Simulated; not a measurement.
# BH7O3Si2: single points with varied inputs

How do the results and run time of BH7O3Si2 respond when the settings are drawn wide?

Program: an electronic-structure code, Gaussian basis. Level of theory: the settings change from run to run. These are calculated values, not measurements.

### 1 The geometry

The geometry comes from an earlier relaxation with PBE0-D4 in a triple-zeta def2 set; it is a stationary point, not always the lowest conformer.

SMILES `OB(O[SiH3])O[SiH3]`, 13 atoms, charge 0, spin multiplicity 1.

Atoms are counted from 1 here; the program's logs count them from 0.

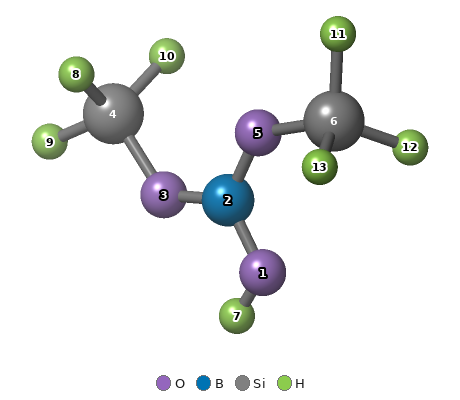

The geometry (oxygen purple, boron blue, silicon grey, hydrogen green); atoms are numbered from 1 in the order of the file.

### 2 B97M-V/def2-mTZVPP

Options: multiplicity 3, atoms shaken by 0.15 Å, high accuracy.

The input, in.yaml:

```yaml
crystal:
  periodic: [false, false, false]
  atoms:
    - {symbol: O, position_ang: [-0.373277, 1.471680, 1.311843]}
    - {symbol: B, position_ang: [-0.274277, 1.039258, -0.063190]}
    - {symbol: O, position_ang: [-1.366290, 0.304448, -0.502759]}
    - {symbol: Si, position_ang: [-1.495661, -0.811625, -2.022498]}
    - {symbol: O, position_ang: [1.033492, -0.107417, 0.247045]}
    - {symbol: Si, position_ang: [2.254864, -0.248731, 1.348907]}
    - {symbol: H, position_ang: [-1.130509, 2.326877, 1.031861]}
    - {symbol: H, position_ang: [-0.175511, -0.734055, -2.789560]}
    - {symbol: H, position_ang: [-2.775725, -0.481731, -2.495781]}
    - {symbol: H, position_ang: [-1.520526, -2.224871, -1.106919]}
    - {symbol: H, position_ang: [3.078365, -1.089254, 0.784193]}
    - {symbol: H, position_ang: [1.469140, -0.386229, 2.881525]}
    - {symbol: H, position_ang: [2.849008, 1.053261, 1.046702]}
basis:
  gaussian: {orbitals: def2-mTZVPP}
magnetization: {spin_polarized: true, initial_magnetization: 2}
hamiltonian: {xc: {name: B97M-V}}
accuracy: high
output: {forces: true}
```

Started as:

```console
$ dft run in.yaml --threads 4 --pin off --events-out ev --progress --plain --max-ram 11315MiB
```

Output:

```text
Functional definition: B97M-V
  name "B97M-V"
  cite "Mardirossian & Head-Gordon, J. Chem. Phys. 142, 074111 (2015) doi:10.1063/1.4907719"
  cite "Becke, J. Chem. Phys. 107, 8554 (1997) doi:10.1063/1.475007"
  cite "Vydrov & Van Voorhis, J. Chem. Phys. 133, 244103 (2010) doi:10.1063/1.3521275"
  # Of w^i u^j: cxij and so on, Table III.
  parameter cx00 = 1.000
  parameter cx01 = 1.308
  parameter cx02 = 1.901
  parameter cx10 = 0.416
  parameter cx11 = 3.070
  parameter css00 = 1.000
  parameter css02 = -1.855
  parameter css10 = -5.668
  parameter css32 = -20.497
  parameter css42 = -20.364
  parameter cos00 = 1.000
  parameter cos01 = 1.573
  parameter cos03 = -6.298
  parameter cos10 = 2.535
  parameter cos32 = -6.427
  parameter b = 6.0
  parameter c = 0.01
  gx(w, u) = cx00 + cx01*u + cx02*u^2 + (cx10 + cx11*u)*w
  gss(w, u) = css00 + css02*u^2 + css10*w + (css32*w^3 + css42*w^4)*u^2
  gos(w, u) = cos00 + cos01*u + cos03*u^3 + cos10*w + cos32*w^3*u^2
  exchange = spin_sum(e_x_unif_s*gx(b97_w, b97_u_x))
  correlation = spin_sum(e_c_pw_mod_same_spin*gss(b97_w, b97_u_same))
      + integral(e_c_pw_mod_opposite_spin*gos(b97_w_opposite, b97_u_opposite)) + vv10(b, c)
3762 factors; integrals over basis functions are off by at most 3.4e-8 eV
mean field evaluation 1: about -22659.0870 eV, gradient 6.9e1 eV
mean field evaluation 2: about -22169.0738 eV, gradient 2.5e2 eV
mean field evaluation 4: about -22659.0574 eV, gradient 6.4e1 eV
mean field evaluation 8: about -22680.4193 eV, gradient 4.1e0 eV
mean field evaluation 16: about -22680.5165 eV, gradient 2.0e-2 eV
mean field evaluation 32: about -22680.5165 eV, gradient 7.4e-6 eV
mean field evaluation 64: about -22680.4750 eV, gradient 1.7e0 eV
mean field -22680.51648343 eV, -833.4936073599 hartree, gradient 4.6e-8 eV, S^2 2.008275; 8 other end points of the search recorded, 0 dependent functions left out
the calculation of the forces begins
reference -22680.51649210 eV, -833.4936076786 hartree; 33, 31 occupied and 147, 149 virtual orbitals, 3762 factors
Total energy: -22680.51649210 eV, -833.4936076786 hartree
Atom 0 at    -0.373277     1.471680     1.311843 Å, force    -3.505905     4.451499    -2.586861 eV/Å
Atom 1 at    -0.274277     1.039258    -0.063190 Å, force     0.099694    -1.343162     1.455511 eV/Å
Atom 2 at    -1.366290     0.304448    -0.502759 Å, force     0.266264    -1.618228    -2.954149 eV/Å
Atom 3 at    -1.495661    -0.811625    -2.022498 Å, force     2.427025    -0.149216     5.598314 eV/Å
Atom 4 at     1.033492    -0.107417     0.247045 Å, force    -0.774094     0.249363    -1.138857 eV/Å
Atom 5 at     2.254864    -0.248731     1.348907 Å, force    -4.280724     2.739044     3.158323 eV/Å
Atom 6 at    -1.130509     2.326877     1.031861 Å, force     3.198677    -3.542455     1.856863 eV/Å
Atom 7 at    -0.175511    -0.734055    -2.789560 Å, force    -1.013148     0.070236     0.042460 eV/Å
Atom 8 at    -2.775725    -0.481731    -2.495781 Å, force    -1.070146     0.272721    -0.994546 eV/Å
Atom 9 at    -1.520526    -2.224871    -1.106919 Å, force    -0.068602     1.634272    -1.707472 eV/Å
Atom 10 at     3.078365    -1.089254     0.784193 Å, force     2.894304    -3.512498    -1.050675 eV/Å
Atom 11 at     1.469140    -0.386229     2.881525 Å, force     1.558419     0.042660    -2.097676 eV/Å
Atom 12 at     2.849008     1.053261     1.046702 Å, force     0.268238     0.705766     0.418764 eV/Å
Dipole moment:     0.294519    -0.301772    -0.153503 e Å
```

It took 1.8 min on 4 threads of Arm Neoverse V2, shared host; peak memory 1.9 GiB.

Largest force 6.229 eV/Å, dipole 2.16 D, ⟨S²⟩ 2.008.

### 3 r2SCANh/ANO-RCC-VTZP

Set apart from the defaults: multiplicity 3.

The input, in.yaml:

```yaml
crystal:
  periodic: [false, false, false]
  atoms:
    - {symbol: O, position_ang: [-0.587332, 1.620453, 1.201200]}
    - {symbol: B, position_ang: [-0.449763, 0.615884, 0.288774]}
    - {symbol: O, position_ang: [-1.411002, 0.394746, -0.654850]}
    - {symbol: Si, position_ang: [-1.443072, -0.757246, -1.842024]}
    - {symbol: O, position_ang: [0.663642, -0.170336, 0.328259]}
    - {symbol: Si, position_ang: [1.973151, -0.139980, 1.337148]}
    - {symbol: H, position_ang: [-1.403866, 2.111168, 1.085888]}
    - {symbol: H, position_ang: [-0.288419, -0.593070, -2.759864]}
    - {symbol: H, position_ang: [-2.708352, -0.552274, -2.585690]}
    - {symbol: H, position_ang: [-1.423195, -2.117751, -1.249369]}
    - {symbol: H, position_ang: [2.869404, -1.231634, 0.889026]}
    - {symbol: H, position_ang: [1.552736, -0.377622, 2.740349]}
    - {symbol: H, position_ang: [2.676567, 1.162764, 1.236153]}
basis:
  gaussian: {orbitals: ANO-RCC-VTZP}
magnetization: {spin_polarized: true, initial_magnetization: 2}
hamiltonian: {xc: {name: r2SCANh}}
```

The command is unchanged.

Output:

```text
Functional definition: r2SCANh
  name "r2SCANh"
  cite "Bursch, Neugebauer, Ehlert & Grimme, J. Chem. Phys. 156, 134105 (2022) doi:10.1063/5.0086040"
  cite "Furness, Kaplan, Ning, Perdew & Sun, J. Phys. Chem. Lett. 11, 8208 (2020) doi:10.1021/acs.jpclett.0c02405"
  cite "Furness, Kaplan, Ning, Perdew & Sun, J. Phys. Chem. Lett. 11, 9248 (2020) doi:10.1021/acs.jpclett.0c03077"
  parent r2scan
  parameter a = 0.1
  parameter k0 = 0.174
  parameter k1 = 0.065
  parameter a1 = 4.9479
  exchange = (1 - a)*r2scan_x(k0 = k0, k1 = k1, a1 = a1) + a*exact_x
  correlation = r2scan_c
2007 factors; their error is unknown
mean field evaluation 1: about -22710.6890 eV, gradient 5.8e1 eV
mean field evaluation 2: about -22675.5748 eV, gradient 1.1e2 eV
mean field evaluation 4: about -22715.7682 eV, gradient 2.3e1 eV
mean field evaluation 8: about -22721.8528 eV, gradient 1.5e0 eV
mean field evaluation 16: about -22721.9575 eV, gradient 3.7e-2 eV
mean field evaluation 32: about -22721.9576 eV, gradient 1.5e-4 eV
mean field evaluation 64: about -22721.9174 eV, gradient 1.9e0 eV
mean field evaluation 96: about -22721.9065 eV, gradient 2.2e0 eV
mean field -22721.95756687 eV, -835.0165390863 hartree, gradient 1.1e-5 eV, S^2 2.009752; 10 other end points of the search recorded, 0 dependent functions left out
reference -22721.95760744 eV, -835.0165405775 hartree; 33, 31 occupied and 253, 255 virtual orbitals, 2007 factors
Total energy: -22721.95760744 eV, -835.0165405775 hartree
Relativity: scalar
```

It took 2.8 min on 4 threads of Arm Neoverse V2, shared host; peak memory 2.6 GiB.

⟨S²⟩ 2.010.

### 4 CAM-B3LYP/6-31G*

Options: D3(BJ) dispersion.

in.yaml: that of step 3 with these lines changed.

```diff
@@ -17,4 +17,3 @@
 basis:
-  gaussian: {orbitals: ANO-RCC-VTZP}
-magnetization: {spin_polarized: true, initial_magnetization: 2}
-hamiltonian: {xc: {name: r2SCANh}}
+  gaussian: {orbitals: "6-31G*"}
+hamiltonian: {xc: {name: CAM-B3LYP}, dispersion: d3bj}
```

Launched as before.

Output:

```text
Functional definition: CAM-B3LYP
  name "CAM-B3LYP"
  cite "Yanai, Tew & Handy, Chem. Phys. Lett. 393, 51 (2004) doi:10.1016/j.cplett.2004.06.011"
  cite "Iikura, Tsuneda, Yanai & Hirao, J. Chem. Phys. 115, 3540 (2001) doi:10.1063/1.1383587"
  cite "Becke, Phys. Rev. A 38, 3098 (1988) doi:10.1103/PhysRevA.38.3098"
  cite "Lee, Yang & Parr, Phys. Rev. B 37, 785 (1988) doi:10.1103/PhysRevB.37.785"
  cite "Vosko, Wilk & Nusair, Can. J. Phys. 58, 1200 (1980) doi:10.1139/p80-159"
  parameter alpha = 0.19
  parameter beta = 0.46
  parameter omega = 0.33/bohr
  parameter ac = 0.81
  # Exact exchange under (alpha + beta erf(omega r))/r, Becke's under what is left of 1/r.
  exchange = (1 - alpha - beta)*b88_x + beta*b88_x_sr(omega) + alpha*exact_x + beta*exact_x_lr(omega)
  correlation = (1 - ac)*vwn5_c + ac*lyp_c
1069 factors; integrals over basis functions are off by at most 9.9e-4 eV
370 factors; integrals over basis functions are off by at most 5.3e-6 eV
mean field evaluation 1: about -22681.5192 eV, gradient 6.8e1 eV
mean field evaluation 2: about -22678.5037 eV, gradient 8.1e1 eV
mean field evaluation 4: about -22689.0982 eV, gradient 2.9e0 eV
mean field evaluation 8: about -22689.3498 eV, gradient 1.5e-1 eV
mean field evaluation 16: about -22689.3499 eV, gradient 2.8e-5 eV
mean field -22689.34986787 eV, -833.8182282506 hartree, gradient 2.7e-5 eV, S^2 0.000000; 0 other end points of the search recorded, 0 dependent functions left out
reference -22689.35001550 eV, -833.8182336759 hartree; 32, 32 occupied and 80, 80 virtual orbitals, 1069 factors
Total energy: -22689.58074078 eV, -833.8267126735 hartree
```

Wall time 1.4 s (4 threads of Arm Neoverse V2, shared host); peak memory 0.29 GiB.

### 5 revPBE/aug-cc-pVTZ

This run has charge -1, multiplicity 2, restricted open-shell orbitals, density fitting with cc-pVTZ-jkfit, a point charge of 0.50 e beside it.

in.yaml: that of step 4 with these lines changed.

```diff
@@ -17,3 +17,5 @@
 basis:
-  gaussian: {orbitals: "6-31G*"}
-hamiltonian: {xc: {name: CAM-B3LYP}, dispersion: d3bj}
+  gaussian: {orbitals: aug-cc-pVTZ, fitting: {mean_field: cc-pVTZ-jkfit}, point_charges: [{charge: 0.50, position_ang: [6.368, -0.934, 0.167]}]}
+total_charge: -1
+magnetization: {spin_polarized: false, initial_magnetization: 1}
+hamiltonian: {xc: {name: revPBE}}
```

The command is unchanged.

Output:

```text
Functional definition: revPBE
  name "revPBE"
  cite "Zhang & Yang, Phys. Rev. Lett. 80, 890 (1998) doi:10.1103/PhysRevLett.80.890"
  cite "Perdew, Burke & Ernzerhof, Phys. Rev. Lett. 77, 3865 (1996) doi:10.1103/PhysRevLett.77.3865"
  parameter kappa = 1.245
  parameter beta = 0.06672455060314922
  exchange = pbe_x(kappa = kappa, mu = beta*pi^2/3)
  correlation = pbe_c(beta = beta)
768 factors; integrals over basis functions are off by at most 7.4e-1 eV
mean field evaluation 1: about -22685.4266 eV, gradient 6.3e1 eV
mean field evaluation 2: about -22685.4298 eV, gradient 6.3e1 eV
mean field evaluation 4: about -22692.6350 eV, gradient 1.2e1 eV
mean field evaluation 8: about -22693.0542 eV, gradient 1.5e-1 eV
mean field evaluation 16: about -22693.0527 eV, gradient 6.1e-4 eV
mean field evaluation 32: about -22689.8093 eV, gradient 4.8e0 eV
mean field -22693.05269291 eV, -833.9543045609 hartree, gradient 3.1e-5 eV, S^2 0.750000; 3 other end points of the search recorded, 0 dependent functions left out
reference -22693.05281938 eV, -833.9543092084 hartree; 33, 32 occupied and 412, 413 virtual orbitals, 768 factors
Total energy: -22693.05281938 eV, -833.9543092084 hartree
```

It took 16 s on 4 threads of Arm Neoverse V2, shared host; peak memory 1.3 GiB.

### 6 SVWN5/STO-3G

Options: charge -1, multiplicity 2, atoms shaken by 0.03 Å.

The input, in.yaml:

```yaml
crystal:
  periodic: [false, false, false]
  atoms:
    - {symbol: O, position_ang: [-0.574391, 1.647601, 1.205822]}
    - {symbol: B, position_ang: [-0.440689, 0.609164, 0.342260]}
    - {symbol: O, position_ang: [-1.426171, 0.399863, -0.669249]}
    - {symbol: Si, position_ang: [-1.456856, -0.788688, -1.809082]}
    - {symbol: O, position_ang: [0.680129, -0.144786, 0.327442]}
    - {symbol: Si, position_ang: [1.992618, -0.094687, 1.304288]}
    - {symbol: H, position_ang: [-1.407480, 2.144851, 1.125797]}
    - {symbol: H, position_ang: [-0.285186, -0.569642, -2.756377]}
    - {symbol: H, position_ang: [-2.677361, -0.579577, -2.584310]}
    - {symbol: H, position_ang: [-1.424910, -2.055793, -1.216137]}
    - {symbol: H, position_ang: [2.815201, -1.219442, 0.853259]}
    - {symbol: H, position_ang: [1.589886, -0.349837, 2.758878]}
    - {symbol: H, position_ang: [2.660298, 1.195019, 1.216111]}
basis:
  gaussian: {orbitals: STO-3G}
total_charge: -1
magnetization: {spin_polarized: true, initial_magnetization: 1}
hamiltonian: {xc: {name: SVWN5}}
output: {forces: true}
```

Launched as before.

Output:

```text
Functional definition: SVWN5
  name "SVWN5"
  cite "Dirac, Proc. Camb. Phil. Soc. 26, 376 (1930) doi:10.1017/S0305004100016108"
  cite "Slater, Phys. Rev. 81, 385 (1951) doi:10.1103/PhysRev.81.385"
  cite "Vosko, Wilk & Nusair, Can. J. Phys. 58, 1200 (1980) doi:10.1139/p80-159"
  exchange = slater_x
  correlation = vwn5_c
575 factors; integrals over basis functions are off by at most 4.9e-5 eV
mean field evaluation 1: about -22285.4216 eV, gradient 2.0e1 eV
mean field evaluation 2: about -22279.9729 eV, gradient 2.9e1 eV
mean field evaluation 4: about -22288.0663 eV, gradient 4.2e0 eV
mean field evaluation 8: about -22288.3458 eV, gradient 1.5e-1 eV
mean field evaluation 16: about -22288.2654 eV, gradient 2.1e-4 eV
mean field evaluation 32: about -22288.1567 eV, gradient 9.0e-1 eV
mean field -22288.26537946 eV, -819.0786451662 hartree, gradient 2.7e-5 eV, S^2 0.751216; 8 other end points of the search recorded, 0 dependent functions left out
the calculation of the forces begins
reference -22288.26540435 eV, -819.0786460811 hartree; 33, 32 occupied and 12, 13 virtual orbitals, 575 factors
Total energy: -22288.26540435 eV, -819.0786460811 hartree
Atom 0 at    -0.574391     1.647601     1.205822 Å, force     2.289387     2.496504     3.343919 eV/Å
Atom 1 at    -0.440689     0.609164     0.342260 Å, force    -2.698031    -1.902055    -1.796905 eV/Å
Atom 2 at    -1.426171     0.399863    -0.669249 Å, force    -1.163835     0.681569    -0.629348 eV/Å
Atom 3 at    -1.456856    -0.788688    -1.809082 Å, force     0.533513     2.752932     0.178708 eV/Å
Atom 4 at     0.680129    -0.144786     0.327442 Å, force     2.634602    -2.273324    -0.297318 eV/Å
Atom 5 at     1.992618    -0.094687     1.304288 Å, force    -0.886943    -0.670514    -0.867296 eV/Å
Atom 6 at    -1.407480     2.144851     1.125797 Å, force    -2.129505     0.830504    -0.708247 eV/Å
Atom 7 at    -0.285186    -0.569642    -2.756377 Å, force     0.096539    -0.693318    -0.335605 eV/Å
Atom 8 at    -2.677361    -0.579577    -2.584310 Å, force    -0.097088    -0.364404     0.053146 eV/Å
Atom 9 at    -1.424910    -2.055793    -1.216137 Å, force     0.075927    -1.880371     0.105793 eV/Å
Atom 10 at     2.815201    -1.219442     0.853259 Å, force     0.312577     0.336523     0.207994 eV/Å
Atom 11 at     1.589886    -0.349837     2.758878 Å, force     0.300991     0.359435     0.099437 eV/Å
Atom 12 at     2.660298     1.195019     1.216111 Å, force     0.731867     0.326520     0.645720 eV/Å
Dipole moment:    -0.038371    -0.124375    -0.145326 e Å
```

It took 1.1 s on 4 threads of Arm Neoverse V2, shared host.

Largest force 4.760 eV/Å, ⟨S²⟩ 0.751.

### 7 PBE/def2-SVPD

Set apart from the defaults: charge +1, multiplicity 2, D3(BJ) with three-body dispersion, relativity set to none, high accuracy, the search for lower states set to light.

The input, in.yaml:

```yaml
crystal:
  periodic: [false, false, false]
  atoms:
    - {symbol: O, position_ang: [-0.587332, 1.620453, 1.201200]}
    - {symbol: B, position_ang: [-0.449763, 0.615884, 0.288774]}
    - {symbol: O, position_ang: [-1.411002, 0.394746, -0.654850]}
    - {symbol: Si, position_ang: [-1.443072, -0.757246, -1.842024]}
    - {symbol: O, position_ang: [0.663642, -0.170336, 0.328259]}
    - {symbol: Si, position_ang: [1.973151, -0.139980, 1.337148]}
    - {symbol: H, position_ang: [-1.403866, 2.111168, 1.085888]}
    - {symbol: H, position_ang: [-0.288419, -0.593070, -2.759864]}
    - {symbol: H, position_ang: [-2.708352, -0.552274, -2.585690]}
    - {symbol: H, position_ang: [-1.423195, -2.117751, -1.249369]}
    - {symbol: H, position_ang: [2.869404, -1.231634, 0.889026]}
    - {symbol: H, position_ang: [1.552736, -0.377622, 2.740349]}
    - {symbol: H, position_ang: [2.676567, 1.162764, 1.236153]}
basis:
  gaussian: {orbitals: def2-SVPD}
total_charge: 1
magnetization: {spin_polarized: true, initial_magnetization: 1}
hamiltonian: {xc: {name: PBE}, dispersion: d3bjatm, pseudopotentials: {relativity: none}}
accuracy: high
scf: {lower_state_search: light}
output: {forces: true}
```

The command is unchanged.

Output:

```text
Functional definition: PBE
  name "PBE"
  cite "Perdew, Burke & Ernzerhof, Phys. Rev. Lett. 77, 3865 (1996) doi:10.1103/PhysRevLett.77.3865"
  parent pbe
  parameter kappa = 0.804
  parameter beta = 0.06672455060314922
  exchange = pbe_x(kappa = kappa, mu = beta*pi^2/3)
  correlation = pbe_c(beta = beta)
3823 factors; integrals over basis functions are off by at most 3.7e-9 eV
mean field evaluation 1: about -22630.7482 eV, gradient 8.3e1 eV
mean field evaluation 2: about -22241.9595 eV, gradient 2.5e2 eV
mean field evaluation 4: about -22647.9543 eV, gradient 4.2e1 eV
mean field evaluation 8: about -22654.8261 eV, gradient 1.2e1 eV
mean field evaluation 16: about -22656.7080 eV, gradient 5.1e-3 eV
mean field evaluation 32: about -22656.6015 eV, gradient 3.2e0 eV
mean field evaluation 64: about -22656.6137 eV, gradient 4.6e-3 eV
mean field evaluation 96: about -22656.6050 eV, gradient 8.2e-2 eV
mean field -22656.70803278 eV, -832.6186629364 hartree, gradient 1.9e-8 eV, S^2 0.752671; 10 other end points of the search recorded, 0 dependent functions left out
the calculation of the forces begins
reference -22656.70803947 eV, -832.6186631824 hartree; 32, 31 occupied and 161, 162 virtual orbitals, 3823 factors
Total energy: -22656.97730465 eV, -832.6285584952 hartree
Atom 0 at    -0.587332     1.620453     1.201200 Å, force     0.489933    -0.537905    -0.173745 eV/Å
Atom 1 at    -0.449763     0.615884     0.288774 Å, force     0.032183     1.101458     1.135523 eV/Å
Atom 2 at    -1.411002     0.394746    -0.654850 Å, force    -0.156993     0.526866     0.416237 eV/Å
Atom 3 at    -1.443072    -0.757246    -1.842024 Å, force    -1.365571    -0.540537    -1.578239 eV/Å
Atom 4 at     0.663642    -0.170336     0.328259 Å, force    -0.482837    -0.466844    -0.824412 eV/Å
Atom 5 at     1.973151    -0.139980     1.337148 Å, force     1.399766    -1.020420    -0.034465 eV/Å
Atom 6 at    -1.403866     2.111168     1.085888 Å, force    -0.620811     0.564787     0.104253 eV/Å
Atom 7 at    -0.288419    -0.593070    -2.759864 Å, force     0.708346     0.002685    -0.162688 eV/Å
Atom 8 at    -2.708352    -0.552274    -2.585690 Å, force    -0.097483     0.038390    -0.032384 eV/Å
Atom 9 at    -1.423195    -2.117751    -1.249369 Å, force     0.301167    -0.544364     0.378218 eV/Å
Atom 10 at     2.869404    -1.231634     0.889026 Å, force     0.054623    -0.105470    -0.055465 eV/Å
Atom 11 at     1.552736    -0.377622     2.740349 Å, force    -0.342951     0.197181     0.700157 eV/Å
Atom 12 at     2.676567     1.162764     1.236153 Å, force     0.080629     0.784174     0.127012 eV/Å
Dipole moment:     0.069800    -0.167254    -0.113214 e Å
```

Wall time 55 s (4 threads of Arm Neoverse V2, shared host); peak memory 1.3 GiB.

Largest force 2.156 eV/Å, ⟨S²⟩ 0.753.

(Continued in part 2 of 2.)
